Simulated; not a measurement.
**Au: 5 runs along one coordinate**

System: Au (P-1, 2 atoms in the cell).
Method: Kohn-Sham DFT of a periodic cell, PBEsol, all-electron LAPW, scalar-relativistic, no spin polarisation.

The 5 runs differ only in the geometry, by a strain of the cell at fixed fractional positions. Against run 3, the strain is εxx = η and εyy = η. The structure derives from a Materials Project entry.

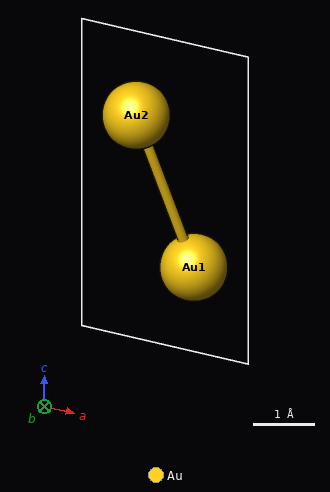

Figure 1. The structure of run 3 (ball-and-stick view of the cell of the calculation, along the b axis; atoms are numbered from 1 in the order of the input).

**Input of run 3**
```yaml
crystal:
  lattice:
    - [2.8154890579, 0.0, 0.0]
    - [-0.0129553469, 2.8201795887, 0.0]
    - [-1.1378916452, -1.1854109603, 4.9240140333]
  atoms:
    - { symbol: Au, position: [0.672862, 0.665962, 0.274055] }
    - { symbol: Au, position: [0.327138, 0.334038, 0.725945] }
kpoints:
  mp_grid: { grid: [10, 10, 6] }
scf:
  occupations: { method: fermi_dirac, width: 0.05 }
hamiltonian:
  xc: pbesol
  pseudopotentials: { kind: all_electron, lapw: { basis_error: 0.001 } }
output:
  forces: true
  stress: true
  eigenvalues: true
```

Command:
```bash
dft run input.yaml --threads 1 --pin off --max-ram 3072MiB --backend cpu --events-out ev --progress --plain --runs-dir out
```

Run 4 differs from it as follows:
```diff
-    - [2.8154890579, 0.0, 0.0]
-    - [-0.0129553469, 2.8201795887, 0.0]
-    - [-1.1378916452, -1.1854109603, 4.9240140333]
+    - [2.8717988391, 0.0, 0.0]
+    - [-0.0132144538, 2.8765831805, 0.0]
+    - [-1.1606494781, -1.2091191795, 4.9240140333]
```

**Results, with one run withheld**

| run | strain parameter η (%) | free energy per atom, from the lowest run given (meV) | pressure (GPa) |
| --- | --- | --- | --- |
| 1 | −4.0000 | 4.94 | 3.25 |
| 2 | −2.0000 | 0.00 | −3.23 |
| 3 | 0.0000 | 28.73 | −7.99 |
| 4 | 2.0000 | ? | ? |
| 5 | 4.0000 | 153.59 | −13.83 |

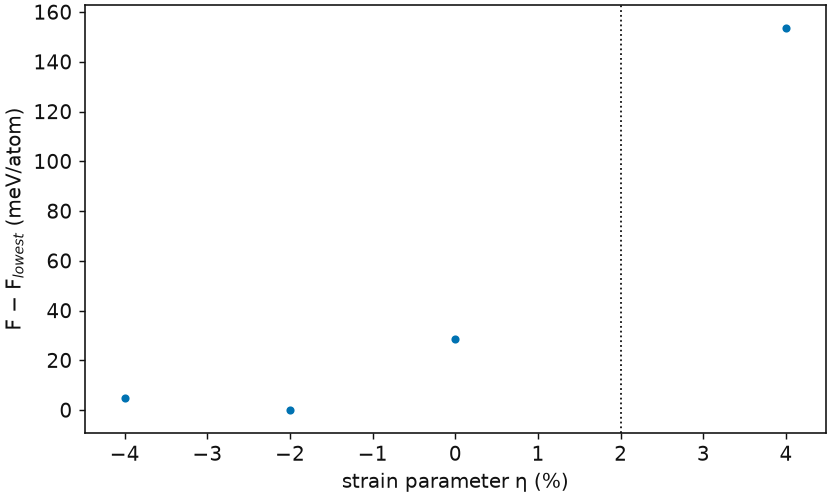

Figure 2. Free energy per atom of the runs given; the dotted line marks run 4.

What should run 4 give?

A quadratic polynomial in the coordinate, fitted to the 4 runs given, misses them by at most 2.44 meV per atom. With x = η + 0.5000, it reads F = 18.343 + 15.48 x + 3.2539 x² (meV per atom). At run 4 it gives 77.38 meV per atom, and the run itself gives 82.12. The fit has its minimum at η = −2.8787 %. So low a polynomial doesn't follow these energies more closely.

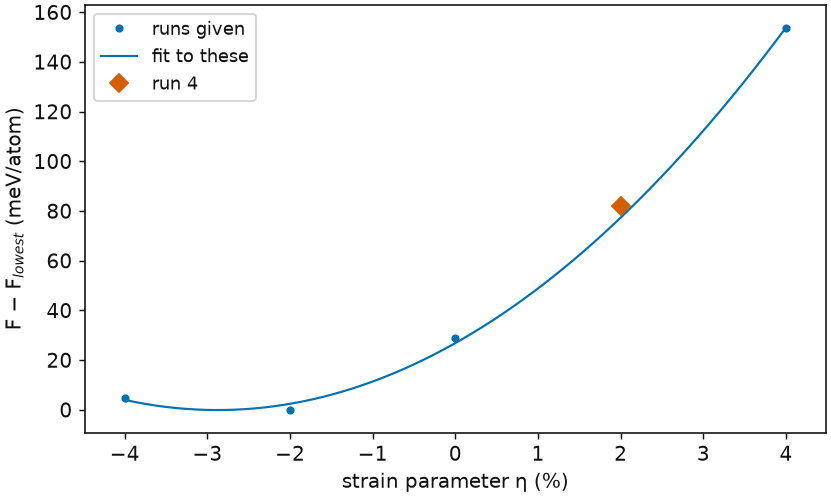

Figure 3. The fit and the withheld run.

**Output, shortened to warnings, some set-up lines, iterations and results (run 4)**
```
Basis set: ecut = 279.91113144557073 eV, 429 PW (Γ), exchange–correlation at level 2
Symmetry: 2 space group operations
k-points: 304 of 600
Initial density: superposition of atomic densities (chi_scale 0.1, normalization cell)
[...]
SCF iter   1: F=—  HF=-1034165.507371 eV  |F-HF|=—  |Δ(HF+E_count)|=         —  Δρ=3.08e-2  dr2=3.45e-1  ethr=4.00e-4  ⟨swp⟩=2.3  Hψ=96061  notcnv=0
SCF iter   2: F=—  HF=-1034165.832105 eV  |F-HF|=—  |Δ(HF+E_count)|=   3.25e-1  Δρ=1.72e-2  dr2=1.22e-1  ethr=4.00e-4  ⟨swp⟩=2.9  Hψ=48944  notcnv=0
SCF iter   3: F=—  HF=-1034164.907641 eV  |F-HF|=—  |Δ(HF+E_count)|=   9.24e-1  Δρ=1.08e-3  dr2=2.73e-4  ethr=3.18e-7  ⟨swp⟩=2.7  Hψ=81390  notcnv=0
SCF iter   4: F=—  HF=-1034164.902805 eV  |F-HF|=—  |Δ(HF+E_count)|=         —  Δρ=9.95e-4  dr2=2.92e-4  ethr=3.17e-7  ⟨swp⟩=3.0  Hψ=48981  notcnv=0
SCF iter   5: F=—  HF=-1034164.902599 eV  |F-HF|=—  |Δ(HF+E_count)|=   2.06e-4  Δρ=2.35e-4  dr2=1.67e-5  ethr=3.17e-7  ⟨swp⟩=2.0  Hψ=45636  notcnv=0
SCF iter   6: F=—  HF=-1034164.902607 eV  |F-HF|=—  |Δ(HF+E_count)|=   8.14e-6  Δρ=2.04e-5  dr2=5.67e-7  ethr=1.94e-8  ⟨swp⟩=2.1  Hψ=45664  notcnv=0
SCF iter   7: F=—  HF=-1034164.902607 eV  |F-HF|=—  |Δ(HF+E_count)|=   1.47e-7  Δρ=1.19e-5  dr2=1.83e-7  ethr=6.59e-10  ⟨swp⟩=3.0  Hψ=46059  notcnv=0
SCF iter   8: F=-1034164.902607 eV  HF=-1034164.902607 eV  |F-HF|=7.33e-9  |Δ(HF+E_count)|=   4.35e-8  Δρ=2.79e-6  dr2=5.41e-9  ethr=2.13e-10  ⟨swp⟩=2.0  Hψ=45636  notcnv=0
SCF 1 converged in 8 iterations: F = -1034164.902607 eV  dr2 = 5.41e-9
SCF converged after 8 iterations
Free energy (F): -1034164.902607 eV
Harris-Foulkes:  -1034164.902607 eV  (|F-HF|=7.33e-9)
Internal energy: -1034164.898685 eV  (E = F + TS)
E sigma→0 (E₀):  -1034164.900646 eV
Entropy (-TS):   -0.003922 eV (-1.961 meV/atom)
Fermi energy:    19.646238 eV
--- Per-component energies (eV) ---
  E_band       = -8102.957571
  E_kinetic    = 1178594.426061
  E_xc         = -19540.354113
  E_electrostatic = -2193218.970633  (all electrons and nuclei)
  E_smearing   = -0.003922  (= −TS)
  E_closure    = -0.000000  (closes the sum)
  E_atoms      = -1034157.510330  (free atoms, spherical and without spin; not in F)
  Σ components = -1034164.902607   (vs F -1034164.902607, Δ=0.00e0)
  Basis errors (estimates in eV, not in F): energy 3.4e-4 per atom: plane waves 3.1e-4 (1.7e-4 summed), levels above the bands 3.1e-142, relativity 1.2e-8, radial functions 3.4e-5, core shells 7.6e-8; eigenvalues (radial functions only) 3.0e-6; not estimated: angular momenta, meshes, grids; target …
--- Forces (eV/Å), atoms counted from 1 ---
  atom   1  Au     0.03409420     0.02901504     0.24804910
  atom   2  Au    -0.03409420    -0.02901504    -0.24804910
  max |Σ_I F_I| component: 0.00e0 eV/Å
--- Stress (GPa, compression-positive) ---
      -12.644614       0.215619       0.471054
        0.215619     -12.790028       0.355207
        0.471054       0.355207      -8.747867
  P = ⅓ Tr σ = -11.3942 GPa (-113.942 kbar)
```

Notes: Spin–orbit coupling is left out, which matters for Au.

Run times: 5 timed runs behind this (PBEsol single point; inputs of 2 atoms) needed 4.8 to 5.6 min of wall time each (median 5 min), on one thread of Intel Xeon at 2.5 GHz (Skylake/Cascade Lake). The hosts were shared, so the times are rough. The program was a development build.
